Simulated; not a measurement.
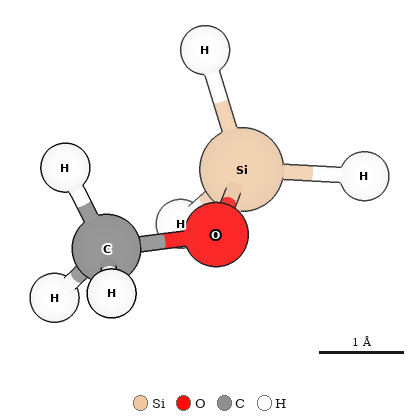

Figure 1. The structure as given in the input (ball-and-stick view, seen at a tilt). Bond lengths as drawn: C–H 1.09 to 1.10 Å, C–O 1.41 Å, H–Si 1.48 to 1.49 Å and O–Si 1.64 Å.

# Run report: CH6OSi, geometry relaxation

CH6OSi, computed with RKS PBE0-D4/def2-TZVP.

Figures and captions count atoms from 1; the log counts them from 0 in places.

Input file
```yaml
crystal:
  periodic: [false, false, false]
  atoms:
    - {symbol: Si, position_ang: [-0.941305, -0.223143, 1.592217]}
    - {symbol: O, position_ang: [0.594591, -0.517534, 1.087612]}
    - {symbol: C, position_ang: [0.926415, -1.646226, 0.313195]}
    - {symbol: H, position_ang: [-0.904889, 1.068490, 2.314834]}
    - {symbol: H, position_ang: [-1.417750, -1.308389, 2.495658]}
    - {symbol: H, position_ang: [-1.876008, -0.145515, 0.434716]}
    - {symbol: H, position_ang: [1.998840, -1.621209, 0.113468]}
    - {symbol: H, position_ang: [0.394533, -1.644846, -0.645520]}
    - {symbol: H, position_ang: [0.693494, -2.578715, 0.840773]}
basis:
  gaussian: {orbitals: def2-TZVP}
hamiltonian: {xc: pbe0, dispersion: d4}
relax: {f_tol: 0.005, max_steps: 200}
```

Launch command:
```bash
dft run in.yaml --threads 8 --pin off --events-out ev --progress --plain --max-ram 19148MiB
```

The program's output
```
Functional definition: PBE0
  name "PBE0"
  cite "Adamo & Barone, J. Chem. Phys. 110, 6158 (1999) doi:10.1063/1.478522"
  cite "Perdew, Burke & Ernzerhof, Phys. Rev. Lett. 77, 3865 (1996) doi:10.1103/PhysRevLett.77.3865"
  parent pbe
  parameter a = 0.25
  parameter kappa = 0.804
  parameter beta = 0.06672455060314922
  exchange = (1 - a)*pbe_x(kappa = kappa, mu = beta*pi^2/3) + a*exact_x
  correlation = pbe_c(beta = beta)
863 factors; their error is unknown
mean field evaluation 1: about -11050.0831 eV, gradient 4.8e1 eV
mean field evaluation 2: about -11044.1750 eV, gradient 7.4e1 eV
mean field evaluation 4: about -11054.4877 eV, gradient 3.2e0 eV
mean field evaluation 8: about -11054.5087 eV, gradient 1.6e-2 eV
mean field evaluation 16: about -11054.5409 eV, gradient 3.5e-5 eV
mean field -11054.54087370 eV, -406.2468840715 hartree, gradient 3.5e-5 eV, S^2 0.000000; 0 other end points of the search recorded, 0 dependent functions left out
the calculation of the forces begins
reference -11054.54090445 eV, -406.2468852015 hartree; 17, 17 occupied and 118, 118 virtual orbitals, 863 factors
relax step   1: F+E_penalty+E_count = -11054.64969049 eV  Δ(F+E_penalty+E_count) = +0.000e0 eV  max|allowed force component| = 4.877e-2 eV/Å  Δτ_max = 0.0000 Å  (25 SCF iters, accepted)
these checks for a lower state are left out or cut short: starts, cluster_reference, orbital_swaps, neighbouring_geometries, increment
863 factors; their error is unknown
mean field -11054.54100728 eV, -406.2468889804 hartree, gradient 1.4e-5 eV, S^2 0.000000; 0 other end points of the search recorded, 0 dependent functions left out
the calculation of the forces begins
reference -11054.54103802 eV, -406.2468901101 hartree; 17, 17 occupied and 118, 118 virtual orbitals, 863 factors
relax step   2: F+E_penalty+E_count = -11054.64981892 eV  Δ(F+E_penalty+E_count) = -1.284e-4 eV  max|allowed force component| = 2.379e-2 eV/Å  Δτ_max = 0.0049 Å  (29 SCF iters, accepted)
these checks for a lower state are left out or cut short: starts, cluster_reference, orbital_swaps, neighbouring_geometries, increment
863 factors; their error is unknown
mean field -11054.54113717 eV, -406.2468937540 hartree, gradient 1.4e-5 eV, S^2 0.000000; 0 other end points of the search recorded, 0 dependent functions left out
the calculation of the forces begins
reference -11054.54116791 eV, -406.2468948834 hartree; 17, 17 occupied and 118, 118 virtual orbitals, 863 factors
relax step   3: F+E_penalty+E_count = -11054.64994334 eV  Δ(F+E_penalty+E_count) = -1.244e-4 eV  max|allowed force component| = 1.057e-2 eV/Å  Δτ_max = 0.0118 Å  (29 SCF iters, accepted)
these checks for a lower state are left out or cut short: starts, cluster_reference, orbital_swaps, neighbouring_geometries, increment
863 factors; their error is unknown
mean field evaluation 32: about -11054.5091 eV, gradient 1.7e-3 eV
mean field -11054.54121945 eV, -406.2468967778 hartree, gradient 1.4e-5 eV, S^2 0.000000; 0 other end points of the search recorded, 0 dependent functions left out
the calculation of the forces begins
reference -11054.54125018 eV, -406.2468979068 hartree; 17, 17 occupied and 118, 118 virtual orbitals, 863 factors
relax step   4: F+E_penalty+E_count = -11054.65002248 eV  Δ(F+E_penalty+E_count) = -7.914e-5 eV  max|allowed force component| = 1.981e-2 eV/Å  Δτ_max = 0.0145 Å  (29 SCF iters, accepted)
these checks for a lower state are left out or cut short: starts, cluster_reference, orbital_swaps, neighbouring_geometries, increment
863 factors; their error is unknown
mean field -11054.54125521 eV, -406.2468980918 hartree, gradient 1.4e-5 eV, S^2 0.000000; 0 other end points of the search recorded, 0 dependent functions left out
the calculation of the forces begins
reference -11054.54128594 eV, -406.2468992209 hartree; 17, 17 occupied and 118, 118 virtual orbitals, 863 factors
relax step   5: F+E_penalty+E_count = -11054.65004792 eV  Δ(F+E_penalty+E_count) = -2.545e-5 eV  max|allowed force component| = 7.143e-3 eV/Å  Δτ_max = 0.0070 Å  (30 SCF iters, accepted)
these checks for a lower state are left out or cut short: starts, cluster_reference, orbital_swaps, neighbouring_geometries, increment
863 factors; their error is unknown
mean field -11054.54125671 eV, -406.2468981468 hartree, gradient 6.1e-6 eV, S^2 0.000000; 0 other end points of the search recorded, 0 dependent functions left out
the calculation of the forces begins
reference -11054.54128743 eV, -406.2468992759 hartree; 17, 17 occupied and 118, 118 virtual orbitals, 863 factors
relax step   6: F+E_penalty+E_count = -11054.65005081 eV  Δ(F+E_penalty+E_count) = -2.886e-6 eV  max|allowed force component| = 1.425e-3 eV/Å  Δτ_max = 0.0006 Å  (21 SCF iters, accepted)
863 factors; their error is unknown
mean field evaluation 64: about -11054.5413 eV, gradient 1.0e-3 eV
```

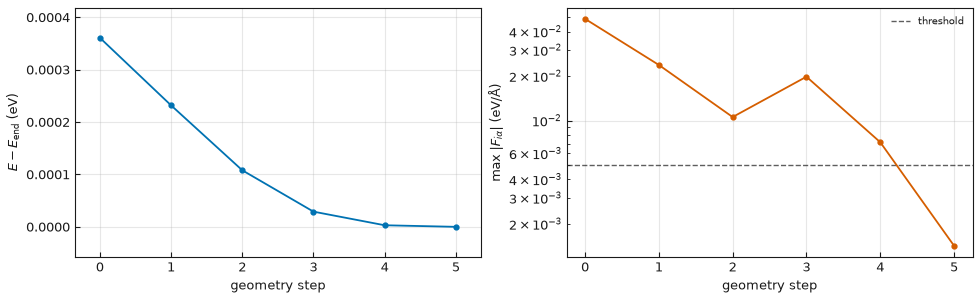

Figure 2. Progress of the relaxation, step by step (the first geometry is step 0 here and step 1 in the log).

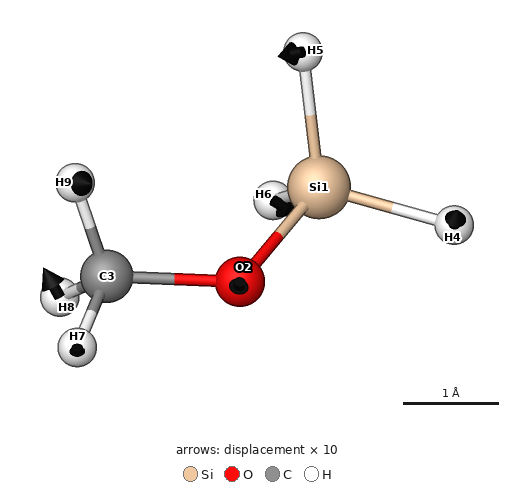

Figure 3. The starting structure with the displacements as black arrows, magnified 10 times (ball-and-stick view, seen at a tilt). The two geometries are laid on each other by the best rigid fit. H8 moves most after the best rigid fit: 0.037 Å. By element the largest moves are H 0.037 Å, O 0.022 Å, Si 0.007 Å, C 0.004 Å. The energy falls by next to nothing (0.0 eV) in 5 geometry steps. Largest force component: 0.049 eV/Å at the start, 0.0014 eV/Å at the end. (Atoms are counted from 1 in the order of the input.)

```
mean field -11054.54125671 eV, -406.2468981468 hartree, gradient 6.1e-6 eV, S^2 0.000000; 1 other end points of the search recorded, 0 dependent functions left out
the calculation of the forces begins
reference -11054.54128743 eV, -406.2468992759 hartree; 17, 17 occupied and 118, 118 virtual orbitals, 863 factors
Total energy: -11054.65008153 eV, -406.2508973854 hartree
Atom 0 at    -0.942457    -0.219249     1.586979 Å, force    -0.000117    -0.001425     0.000409 eV/Å
Atom 1 at     0.588678    -0.507872     1.068830 Å, force     0.000368    -0.001026    -0.000378 eV/Å
Atom 2 at     0.927893    -1.648830     0.316329 Å, force    -0.000751    -0.000029     0.000215 eV/Å
Atom 3 at    -0.899194     1.056635     2.336758 Å, force    -0.000314    -0.000066    -0.000834 eV/Å
Atom 4 at    -1.421912    -1.321903     2.467613 Å, force    -0.000122     0.000287     0.000415 eV/Å
Atom 5 at    -1.882503    -0.112281     0.435417 Å, force     0.000238     0.001049     0.000096 eV/Å
Atom 6 at     1.997341    -1.612502     0.102733 Å, force    -0.000146     0.000075    -0.000218 eV/Å
Atom 7 at     0.384654    -1.678711    -0.635657 Å, force     0.000477    -0.000061     0.000924 eV/Å
Atom 8 at     0.715422    -2.572375     0.867952 Å, force     0.000367     0.001196    -0.000629 eV/Å
Dipole moment:    -0.016308    -0.198829    -0.114110 e Å
```

Trajectory as extended XYZ (Å, eV, eV/Å), 6 frames, from step=1 to step=6
```
9
Properties=species:S:1:pos:R:3:forces:R:3 step=1 energy=-11054.64969
Si   -0.9413   -0.2231    1.5922    0.0488  -0.0117   0.0168
O     0.5946   -0.5175    1.0876   -0.0344   0.0111  -0.0112
C     0.9264   -1.6462    0.3132    0.0020   0.0087   0.0084
H    -0.9049    1.0685    2.3148   -0.0037  -0.0002   0.0013
H    -1.4178   -1.3084    2.4957   -0.0104   0.0020  -0.0037
H    -1.8760   -0.1455    0.4347   -0.0032   0.0027  -0.0094
H     1.9988   -1.6212    0.1135    0.0010   0.0001   0.0004
H     0.3945   -1.6448   -0.6455   -0.0008  -0.0069  -0.0006
H     0.6935   -2.5787    0.8408    0.0007  -0.0056  -0.0021
9
Properties=species:S:1:pos:R:3:forces:R:3 step=2 energy=-11054.64982
Si   -0.9407   -0.2230    1.5928    0.0231  -0.0025  -0.0036
O     0.5939   -0.5158    1.0845   -0.0238   0.0007  -0.0021
C     0.9266   -1.6464    0.3133    0.0039   0.0042   0.0050
H    -0.9047    1.0675    2.3175    0.0003  -0.0021   0.0035
H    -1.4201   -1.3097    2.4929   -0.0005   0.0004  -0.0011
H    -1.8755   -0.1421    0.4351   -0.0026   0.0025  -0.0031
H     1.9987   -1.6200    0.1121    0.0001   0.0003   0.0000
H     0.3935   -1.6496   -0.6448   -0.0011  -0.0026   0.0005
H     0.6962   -2.5780    0.8436    0.0005  -0.0008   0.0009
9
Properties=species:S:1:pos:R:3:forces:R:3 step=3 energy=-11054.64994
Si   -0.9410   -0.2219    1.5909   -0.0055   0.0075  -0.0058
O     0.5916   -0.5122    1.0777   -0.0027  -0.0106   0.0011
C     0.9270   -1.6471    0.3141    0.0036  -0.0012  -0.0003
H    -0.9029    1.0628    2.3258    0.0013   0.0006  -0.0022
H    -1.4216   -1.3128    2.4853    0.0034  -0.0052  -0.0036
H    -1.8771   -0.1320    0.4342   -0.0001   0.0022   0.0070
H     1.9983   -1.6172    0.1091   -0.0014   0.0002  -0.0011
H     0.3906   -1.6606   -0.6421    0.0010   0.0009   0.0022
H     0.7029   -2.5761    0.8520    0.0005   0.0055   0.0027
9
Properties=species:S:1:pos:R:3:forces:R:3 step=4 energy=-11054.65002
Si   -0.9414   -0.2203    1.5889   -0.0198   0.0072  -0.0126
O     0.5895   -0.5087    1.0711    0.0104  -0.0099   0.0018
C     0.9275   -1.6482    0.3156   -0.0008  -0.0042  -0.0022
H    -0.9004    1.0592    2.3329    0.0015  -0.0041   0.0020
H    -1.4221   -1.3199    2.4726    0.0051   0.0010   0.0022
H    -1.8804   -0.1185    0.4355    0.0013   0.0009   0.0057
H     1.9977   -1.6140    0.1050   -0.0022   0.0001  -0.0013
H     0.3864   -1.6733   -0.6378    0.0036   0.0011   0.0046
H     0.7113   -2.5735    0.8631    0.0009   0.0079  -0.0001
9
Properties=species:S:1:pos:R:3:forces:R:3 step=5 energy=-11054.65005
Si   -0.9423   -0.2195    1.5869   -0.0071   0.0040   0.0012
O     0.5886   -0.5076    1.0683    0.0030  -0.0041  -0.0001
C     0.9280   -1.6488    0.3162   -0.0020  -0.0027  -0.0010
H    -0.8995    1.0563    2.3369    0.0011   0.0000  -0.0012
H    -1.4219   -1.3217    2.4682    0.0011  -0.0008  -0.0020
H    -1.8826   -0.1119    0.4354    0.0016  -0.0012   0.0023
H     1.9975   -1.6126    0.1030   -0.0011   0.0000  -0.0006
H     0.3849   -1.6789   -0.6359    0.0024   0.0003   0.0031
H     0.7153   -2.5724    0.8679    0.0010   0.0045  -0.0015
9
Properties=species:S:1:pos:R:3:forces:R:3 step=6 energy=-11054.65005
Si   -0.9425   -0.2192    1.5870   -0.0001  -0.0014   0.0004
O     0.5887   -0.5079    1.0688    0.0004  -0.0010  -0.0004
C     0.9279   -1.6488    0.3163   -0.0008   0.0000   0.0002
H    -0.8992    1.0566    2.3368   -0.0003  -0.0001  -0.0008
H    -1.4219   -1.3219    2.4676   -0.0001   0.0003   0.0004
H    -1.8825   -0.1123    0.4354    0.0002   0.0010   0.0001
H     1.9973   -1.6125    0.1027   -0.0001   0.0001  -0.0002
H     0.3847   -1.6787   -0.6357    0.0005  -0.0001   0.0009
H     0.7154   -2.5724    0.8680    0.0004   0.0012  -0.0006
```

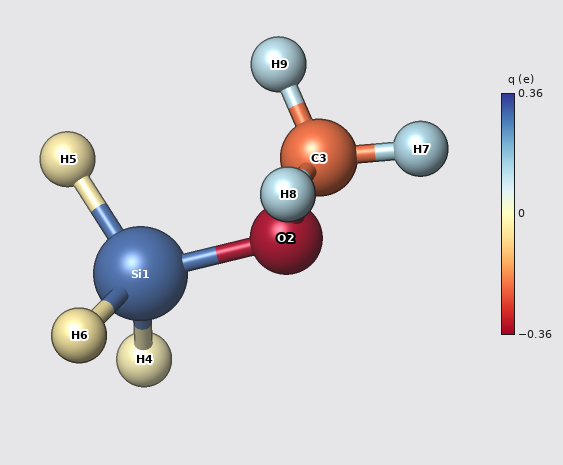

Figure 4. Mulliken charges, as the colour of each atom (ball-and-stick view, seen at an oblique angle; atoms are numbered from 1 in the order of the input; Mulliken charges depend strongly on the basis). By element: Si +0.30, O −0.35, C −0.21 and H −0.04 to +0.13 e.

Summary

- outcome: converged
- total energy: −11054.6501 eV
- mean-field energy: −11054.5413 eV
- dispersion energy: −0.1088 eV
- SCF solution under orbital rotations: stable
- largest force (length of the vector) at the end: 0.001 eV/Å
- dipole moment: 1.10 D
- hardware: 8 threads of AMD EPYC, 31 GiB of memory available, shared host
- wall time: 2.4 s (CPU time 14 s)
- peak memory: 0.64 GiB
